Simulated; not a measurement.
# Neighbours in As, shell by shell

Arsenolamprite (As), trigonal, space group R3̄m (No. 166), a = 3.782 Å and c = 10.104 Å. This is the relaxed structure, by PBEsol.

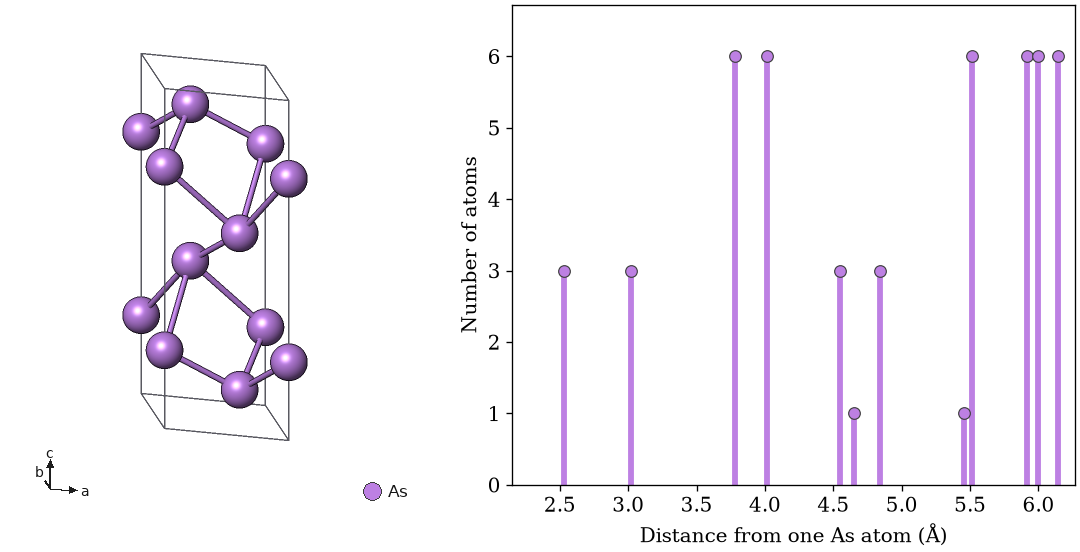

Counting outward from one As, the atoms come in shells: 3 As at 2.53 Å, 3 As at 3.02 Å, 6 As at 3.78 Å and 6 As at 4.01 Å. These are the distances at which a pair distribution function of the crystal peaks.

| distance (Å) | element | atoms |
| --- | --- | --- |
| 2.533 | As | 3 |
| 3.019 | As | 3 |
| 3.782 | As | 6 |
| 4.014 | As | 6 |
| 4.552 | As | 3 |
| 4.651 | As | 1 |
| 4.839 | As | 3 |
| 5.452 | As | 1 |
| 5.515 | As | 6 |
| 5.918 | As | 6 |
| 5.995 | As | 6 |
| 6.142 | As | 6 |

Measured cost: 31 s on 4 threads of Intel Xeon at 2.70GHz, shared host (cell relaxation, PBEsol, As, 2 atoms, k-mesh 15×15×15, cutoff 420 eV).
